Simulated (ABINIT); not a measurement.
# K2Se: shift of the fundamental gap against temperature, fitted and tested on a withheld row

System: K2Se, 2 K and 1 Se in the cell, space group Fm-3m. Cell as run: a = 5.270, b = 5.270, c = 5.270 Å, angles 60.0, 60.0, 60.0°, 3 atoms. From the study “K2Se: electron–phonon self-energy of the band edges in ABINIT”.

Method: DFT LDA, scalar-relativistic, plane waves, PseudoDojo norm-conserving pseudopotentials (ABINIT 10.8.3). Settings shared by all rows: cutoff 43 Ha, 16×16×16 k-mesh, fixed occupations, 4×4×4 q-mesh, fine mesh 16×16×16, 27 bands, sternheimer 1, zcut 0.01 eV, froehlich correction on. The Fröhlich pole makes the plain sum converge as a + b/N at large N. The last two meshes, N = 12 and 16, extrapolate to a = -147 meV, against -168 meV with the analytic term on the densest mesh; coarser meshes do not yet follow the law. Without the analytic Fröhlich term at the zone centre the densest mesh gives -114 meV against -168 meV with it. The difference is the size of the analytic term on this mesh. Spin–orbit coupling is left out, which can shift and split bands of the heavier elements.

Non-adiabatic Allen-Heine-Cardona theory, fixed cell.

Computed values, one withheld:

```
temperature (K)  shift of the fundamental gap (meV)
              0                                -168
            100                                -198
            200                                -272
            300                                   ?
            400                                -443
            500                                -532
            600                                -619
            700                                -708
            800                                -797
```

Q: Choose a law, fit it, and give the withheld shift of the fundamental gap (temperature = 300 K).

**Law.** In a one-oscillator model the gap shift follows the Bose–Einstein number n = 1/(exp(Θ/T) − 1). A scan over Θ on the fitted rows gives the least misfit at Θ = 200 K, and the rest is a straight line in n. In symbols, ΔE = c0 + c1 n, with shift of the fundamental gap in meV.

**Fit.** Least squares on 8 rows: the means are 1.67319 for n and -467.125 for the value; the sums about the means are Sxx = 12.4055 and Sxy = -2212.71. So c1 = Sxy/Sxx = -178.36 and c0 = -467.125 − c1 × 1.67319 = -168.69.

```
temperature (K)        n  computed     fit  computed − fit
              0        0      -168  -168.7             0.7
            100  0.15652      -198  -196.6            -1.4
            200  0.58198      -272  -272.5             0.5
            400   1.5415      -443  -443.6             0.6
            500   2.0332      -532  -531.3            -0.7
            600   2.5277      -619  -619.5             0.5
            700   3.0238      -708  -708.0             0.0
            800   3.5208      -797  -796.7            -0.3
```

An adiabatic single oscillator would have c0 = c1/2 = -89.2 meV; the fit has c0 = -169 meV. The two need not agree: several modes take part, and in a polar crystal a non-adiabatic part adds to the shift at all temperatures.

**Prediction.** At temperature = 300 K, n = 1.0551, so the law predicts -356.9 meV. The computed value is -357 meV, within one unit of its last digit of the prediction. The row lies between fitted rows, so this is an interpolation. The miss is of the size of the rounding of the printed values.

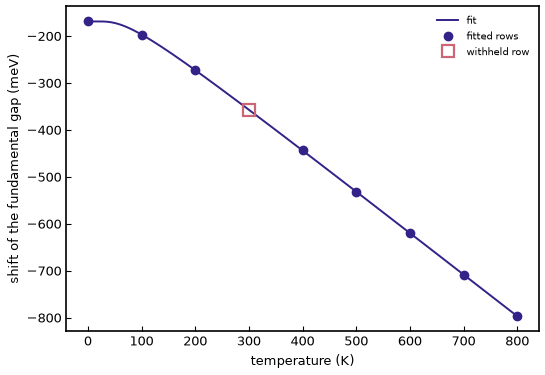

The rows, the fitted law and the withheld row.

Wall times in the study that this comes from, which may hold more runs than are used here (ABINIT, LDA, K2Se, 3 atoms, cutoff 43 Ha, q-mesh 4×4×4), all on 8 MPI ranks of Intel Xeon 6975P-C (Granite Rapids), shared host:

| run | k-mesh | dense mesh | wall time |
| --- | --- | --- | --- |
| phonons and first-order potentials by linear response | 4×4×4 | – | 38 min |
| electron-phonon self-energy | 16×16×16 | 16×16×16 | 3.8 min |

Each time is that of one step. Some steps read the files of earlier runs, which need not all be listed here.

[Launcher and loader lines and one remark on files are left out of these logs.]

[Logs are printed without paths, hosts, clocks, repeated set-up lines and the standing remarks that a program may print on its own settings, such as how far it seeks lower states.]

[Hosts, paths, dates, database ids (printed as entryN), source tags and the programs' standing remarks are cut or masked in the printed files.]
